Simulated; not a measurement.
**GaN: energy landscapes**

The task, for GaN: break the symmetry and see whether a relaxation comes back and disturb the structure and relax it again.

The COD entry's cell or inner coordinates are ideal or old and differ from later refinements, so a difference from it is no clean test against experiment.

Method: DFT r2SCAN, scalar-relativistic, plane waves, PAW.

1 further run of the same task is left out (set aside as unsound or not needed).

**1. The structure to begin with**

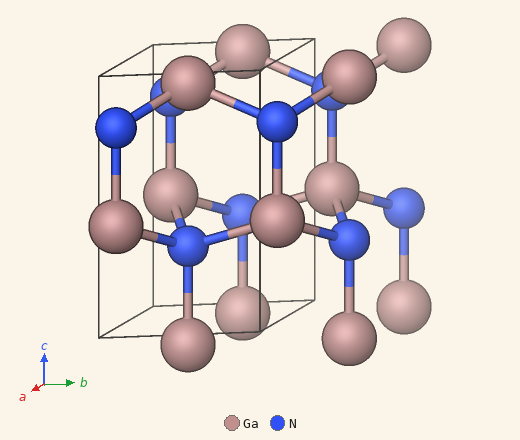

The starting structure, seen slightly off an axis (gallium pink, nitrogen blue). 2×2×1 cells are drawn. Atoms on the faces are drawn again on the opposite ones.

Structure file:

```xyz
4
Lattice="3.1831 0.0000 0.0000 -1.5915 2.7566 0.0000 0.0000 0.0000 5.1836" Properties=species:S:1:pos:R:3 pbc="T T T"
Ga    0.0000    1.8378    5.1790
Ga    1.5915    0.9189    2.5872
N     0.0000    1.8378    1.9485
N     1.5915    0.9189    4.5403
```

This cell was relaxed beforehand with the same method: volume 11.37 Å³/atom, gap on the mesh 2.35 eV.

**2. The undisturbed cell**

Input file input.yaml:

```yaml
crystal:
  lattice:
    - [3.1830984299, 0.0, 0.0]
    - [-1.591549215, 2.756644103, 0.0]
    - [0.0, 0.0, 5.1835962425]
  atoms:
    - { symbol: Ga, position: [0.3333333333, 0.6666666667, 0.9991101046] }
    - { symbol: Ga, position: [0.6666666667, 0.3333333333, 0.4991101046] }
    - { symbol: "N", position: [0.3333333333, 0.6666666667, 0.3758898954] }
    - { symbol: "N", position: [0.6666666667, 0.3333333333, 0.8758898954] }
basis:
  ecutwfc: 500
kpoints:
  mp_grid: { grid: [12, 12, 4] }
hamiltonian:
  xc: r2scan
scf:
  occupations: { method: gaussian, width: 0.05 }
output:
  forces: true
  stress: true
  eigenvalues: true
```

Launch:

```sh
$ dft run input.yaml --threads 2 --pin off --max-ram 5120MiB --backend cpu --events-out ev --progress --plain --runs-dir out
```

Log, cut to the lines that bear on the results:

```text
Warning: RAYON_NUM_THREADS=2 ignored (pool sized by the plan → 2); use --threads N
[...]
Pseudopotentials: kind: paw
Pseudopotential: Ga, paw, valence charge 13, recommended cutoff 500 eV (meta_gga), Ga.paw
Pseudopotential: N, paw, valence charge 5, recommended cutoff 500 eV (meta_gga), N.paw
Functional definition: r2SCAN
[...]
Crystal: 4 atoms, lattice volume = 45.484 Å³
Basis set: ecut = 500 eV, 1129 PW (Γ), exchange–correlation on 96×96×160 points (64 copies of the dense FFT grid, shifted against one another)
Bands: 22, of which v1, the nominal top of the filled ones, is band 18 counted from 1 (17 counted from 0)
Symmetry: 12 space group operations
[...]
SCF converged after 8 iterations
Free energy (F): -8352.774357 eV
[...]
E sigma→0 (E₀):  -8352.774357 eV
Fermi energy:    10.662510 eV
[...]
--- Forces (eV/Å), atoms counted from 1 ---
  atom   1  Ga    -0.00000000    -0.00000000     0.00044570
  atom   2  Ga     0.00000000     0.00000000     0.00044570
  atom   3  N     -0.00000000    -0.00000000    -0.00043150
  atom   4  N      0.00000000     0.00000000    -0.00043150
[...]
--- Stress (GPa, compression-positive) ---
        0.003665       0.000000       0.000000
        0.000000       0.003665       0.000000
        0.000000      -0.000000      -0.006122
  P = ⅓ Tr σ = 0.0004 GPa (0.004 kbar)
--- Band table (eV; the first three rows and the last of 57) ---
[... band rows left out ...]
[...]
```

It took 5 s on 2 threads of Oxide Virtual Turin-like (Zen 5), shared host; peak memory 0.52 GiB.

Reference values: F = -8352.7744 eV; pressure 0.00 GPa; largest force 0.000 eV/Å; gap on the mesh 2.35 eV.

**3. Breaking the symmetry**

Cell sheared at random, sigma 0.1, atoms nudged by 0.01 Å. Displacements in the unstrained cell, with the mean shift removed:

```csv
atom,ux (Å),uy (Å),uz (Å)
Ga1,0.003,0.009,-0.006
Ga2,0.003,-0.002,0.012
N3,-0.010,-0.007,-0.010
N4,0.003,0.000,0.003
```

Strain (xx, yy, zz, yz, xz, xy; engineering shear): (0.1226, -0.1288, 0.0062, -0.0884, 0.3551, -0.0056).

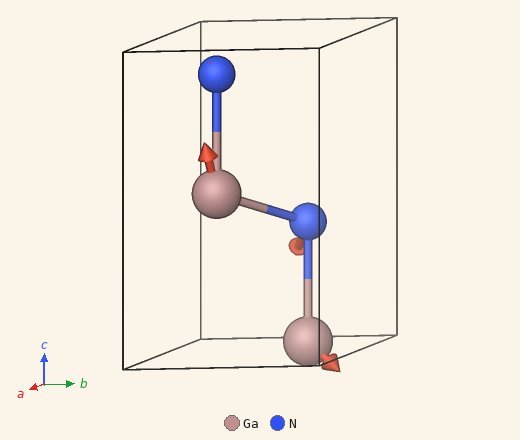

The displacements as arrows, enlarged. Each atom of the cell is drawn once.

**4. The disturbed cell, one point**

Input file input.yaml:

```yaml
crystal:
  lattice:
    - [3.5732179784, -0.0089046896, 0.565214112]
    - [-1.7943206767, 2.406145768, -0.4043879873]
    - [0.9204370559, -0.2289969812, 5.2157459098]
  atoms:
    - { symbol: Ga, position: [0.3360800738, 0.6700782562, 0.9979520707] }
    - { symbol: Ga, position: [0.6673306756, 0.3326945116, 0.5014932324] }
    - { symbol: "N", position: [0.3290120191, 0.6640609973, 0.3740147505] }
    - { symbol: "N", position: [0.6675772315, 0.3331662349, 0.8765399465] }
basis:
  ecutwfc: 500
kpoints:
  mp_grid: { grid: [12, 12, 4] }
hamiltonian:
  xc: r2scan
scf:
  occupations: { method: gaussian, width: 0.05 }
output:
  forces: true
  stress: true
  eigenvalues: true
  write_density: true
  write_potential: true
  elf: true
  volumetric_format: npy
```

Launch:

```sh
$ dft run input.yaml --threads 2 --pin off --max-ram 5120MiB --backend cpu --events-out ev --progress --plain --runs-dir out
```

Log:

```text
Warning: RAYON_NUM_THREADS=2 ignored (pool sized by the plan → 2); use --threads N
Engine: dft, x86_64-unknown-linux-gnu
[... 4 set-up lines as earlier in the session ...]
  parameter k0 = 0.174
  parameter k1 = 0.065
  parameter a1 = 4.9479
  exchange = r2scan_x(k0 = k0, k1 = k1, a1 = a1)
  correlation = r2scan_c
Crystal: 4 atoms, lattice volume = 43.413 Å³
Basis set: ecut = 500 eV, 1123 PW (Γ), exchange–correlation on 108×96×160 points (64 copies of the dense FFT grid, shifted against one another)
Bands: 22, of which v1, the nominal top of the filled ones, is band 18 counted from 1 (17 counted from 0)
Symmetry: 1 space group operations
Space group: P1 (ITA 1), of the structure as read, at distance tolerance 3.5e-5 Å
k-points: 292 of 576 (time reversal used)
Non-local potential: Ga, projectors of the file, l = 0: 2, l = 1: 2, l = 2: 3, l = 3: 1
Non-local potential: N, projectors of the file, l = 0: 2, l = 1: 2, l = 2: 1
PAW form: soft (Blöchl's): semilocal exchange-correlation on the pseudo side does not see the compensation charge
PAW frozen core: Ga, regenerated for the run's functional (the file was generated under x = pbe(κ = 0.804, μ = 0.2195149727645171), c = pbe(β = 0.06672455060314922))
PAW frozen core: N, regenerated for the run's functional (the file was generated under x = pbe(κ = 0.804, μ = 0.2195149727645171), c = pbe(β = 0.06672455060314922))
PAW one-centre angular grid: Ga, 590 points (default); XC on 160 Gauss nodes
PAW one-centre angular grid: N, 302 points (default); XC on 160 Gauss nodes
Initial density: superposition of atomic densities (neutral atoms: chi_scale 0, normalization atom), corrected by the library's trained network
Initial wavefunctions: pseudopotential atomic-orbital guess
Functional: x = r2scan, c = r2scan; τ floored in thin density (d = 2e-4 eV/Å³)
SCF iter   1: F=—  HF=-8349.538967 eV  |F-HF|=—  |Δ(HF+E_count)|=         —  Δρ=1.41e-2  dr2=5.21e-2  dr2_τ=2.46e-1  ethr=1.77e-3  ⟨swp⟩=5.5  Hψ=27799  notcnv=0
preconditioner: auto → none  [insulator: Δε(μ)=0.286 eV  Ē_g=17.222 eV  σ=0.050 eV  W_gap=1.00  n_scr=14 (ndim 8)  ℏωp=33.8 eV  f_vac=0.000  D(μ)=0.00/eV (n_scr^D=0)  ε∞_Penn≈4.9]
SCF iter   2: F=—  HF=-8349.606237 eV  |F-HF|=—  |Δ(HF+E_count)|=   6.73e-2  Δρ=5.10e-3  dr2=4.61e-3  dr2_τ=4.67e-4  ethr=1.45e-4  ⟨swp⟩=2.2  Hψ=15230  notcnv=0
SCF iter   3: F=—  HF=-8349.607027 eV  |F-HF|=—  |Δ(HF+E_count)|=   7.90e-4  Δρ=2.99e-3  dr2=1.39e-3  dr2_τ=5.45e-5  ethr=1.28e-5  ⟨swp⟩=2.0  Hψ=10030  notcnv=0
SCF iter   4: F=—  HF=-8349.607345 eV  |F-HF|=—  |Δ(HF+E_count)|=   3.18e-4  Δρ=1.04e-3  dr2=5.87e-4  dr2_τ=8.45e-5  ethr=3.85e-6  ⟨swp⟩=2.4  Hψ=11518  notcnv=0
SCF iter   5: F=—  HF=-8349.607199 eV  |F-HF|=—  |Δ(HF+E_count)|=   1.46e-4  Δρ=2.57e-4  dr2=3.41e-5  dr2_τ=4.38e-6  ethr=1.63e-6  ⟨swp⟩=2.1  Hψ=10477  notcnv=0
SCF iter   6: F=—  HF=-8349.607190 eV  |F-HF|=—  |Δ(HF+E_count)|=   8.22e-6  Δρ=6.70e-5  dr2=1.39e-6  dr2_τ=1.97e-7  ethr=9.46e-8  ⟨swp⟩=2.1  Hψ=8141  notcnv=0
SCF iter   7: F=—  HF=-8349.607191 eV  |F-HF|=—  |Δ(HF+E_count)|=   1.27e-7  Δρ=3.45e-5  dr2=4.02e-7  dr2_τ=2.60e-8  ethr=3.85e-9  ⟨swp⟩=2.1  Hψ=11549  notcnv=0
SCF iter   8: F=-8349.607191 eV  HF=-8349.607191 eV  |F-HF|=6.49e-10  |Δ(HF+E_count)|=   1.14e-8  Δρ=4.68e-6  dr2=4.30e-9  dr2_τ=9.84e-10  ethr=2.78e-10  ⟨swp⟩=6.0  Hψ=41981  notcnv=0
SCF 1 converged in 8 iterations: F = -8349.607191 eV  dr2 = 4.30e-9
SCF converged after 8 iterations
Free energy (F): -8349.607191 eV
Harris-Foulkes:  -8349.607191 eV  (|F-HF|=6.49e-10)
Internal energy: -8349.607190 eV  (E = F + TS)
E sigma→0 (E₀):  -8349.607191 eV
Entropy (-TS):   -0.000000 eV (-0.000 meV/atom)
Fermi energy:    11.221506 eV
--- Per-component energies (eV) ---
  E_band       = -10.272794
  E_kinetic    = 499.579651
  E_local      = -3844.259323  (includes V_loc(G=0)·N_el)
  E_nonlocal   = 953.000898
  E_hartree    = 1777.692009
  E_xc         = -245.471976
  E_vxc        = -289.919738  (∫ρ·V_xc dr)
  E_paw        = -4272.147972  (= ΣΔE_a)
  E_vpaw       = -899.896152  (= ΣTr[D̂ρ^β])
  E_aug_tail   = -0.000048  (compensation charges beyond the density's cutoff)
  E_vtau       = 15.838643  (kinetic-family band-sum trace: ∫τ·v_τ [+ j·A + Jᵃ·Aᵃ] dr)
  E_ewald      = -3216.635161
  E_core_change = -1.365269  (= ΣΔE_core)
  E_smearing   = -0.000000  (= −TS)
  E_closure    = -0.000000  (closes the sum)
  Σ components = -8349.607191   (vs F -8349.607191, Δ=0.00e0)
--- Forces (eV/Å), atoms counted from 1 ---
  atom   1  Ga    -0.78617860    -1.46079856     1.41167524
  atom   2  Ga     0.62025814     3.84314304     1.83675376
  atom   3  N     -0.84858256    -3.83453895    -2.06273073
  atom   4  N      1.01456908     1.45218901    -1.18567106
  max |Σ_I F_I| component: 6.61e-5 eV/Å
--- Stress (GPa, compression-positive) ---
      -11.128843       3.657259     -31.293064
        3.657263      60.889513       8.883982
      -31.293060       8.883983      17.923922
  P = ⅓ Tr σ = 22.5615 GPa (225.615 kbar)
--- Band table (eV; the first three rows and the last of 292) ---
  k-point 0: bands = ["-7.1627", "-6.0406", "-4.1845", "-4.0823", "-3.9725", "-3.9494", "-3.8072", "-3.7688", "-3.7381", "-3.6028", "-3.5696", "-2.1921", "3.0665", "8.6737", "8.9800", "9.9628", "10.4319", "11.0911", "11.3518", "14.7832", "17.5576", "20.3198"]
  k-point 1: bands = ["-6.9810", "-6.1542", "-4.1813", "-4.1089", "-3.9521", "-3.9041", "-3.8095", "-3.7662", "-3.7128", "-3.5990", "-3.5653", "-2.7399", "4.1782", "8.2581", "8.9648", "9.6024", "10.2045", "10.4284", "12.5277", "14.4068", "18.2495", "19.7951"]
  k-point 2: bands = ["-6.6537", "-6.4119", "-4.1608", "-4.1454", "-3.9275", "-3.8778", "-3.7876", "-3.7493", "-3.6181", "-3.5702", "-3.5210", "-3.3746", "6.3469", "6.4854", "8.9812", "9.1084", "10.2538", "10.4089", "13.3022", "13.8853", "19.2573", "19.5152"]
  k-point 291: bands = ["-6.2504", "-5.8299", "-4.0696", "-3.9985", "-3.9217", "-3.8183", "-3.7549", "-3.6954", "-3.6024", "-3.5626", "-2.8674", "-1.8088", "2.3223", "4.6662", "6.4182", "8.8385", "9.5107", "9.5644", "13.7779", "17.0905", "17.6197", "19.9746"]
```

It took 31 s on 2 threads of Oxide Virtual Turin-like (Zen 5), shared host; peak memory 0.75 GiB.

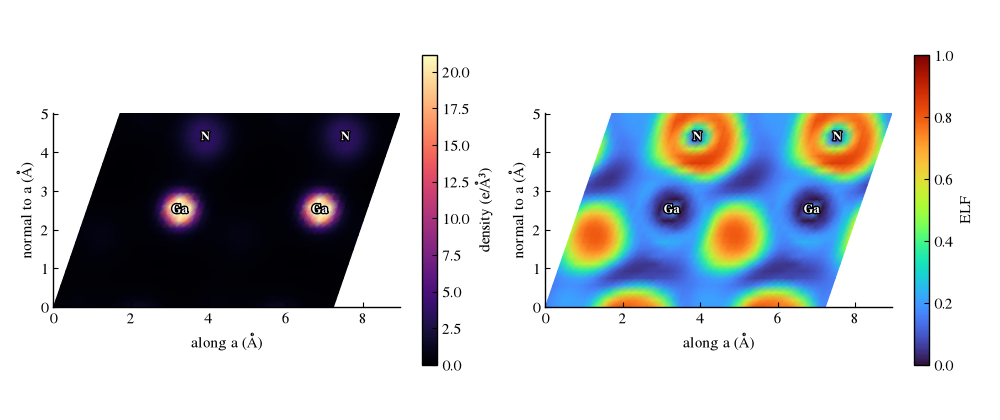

Density (left) and ELF (right) in a lattice plane of the grid's cell (edges 3.62 and 5.30 Å, at 0.333 of the third edge), which holds Ga and N. Only atoms in the plane are labelled; the density scale stops at 21.13 e/Å³. Both are smooth fields of the valence electrons: close to the nuclei they are not physical.

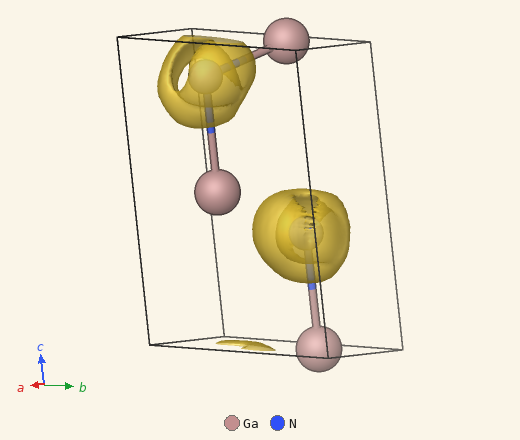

Surface of ELF = 0.79, drawn in one cell.

Outside the cores ELF peaks at 0.86 on the N–Ga line, 0.7 Å from N; 0.85 in the shell around N, 0.7 Å from N; 0.84 beside N, off the lines to its neighbours, 0.7 Å from N.

(Part 1 of 3 ends here.)
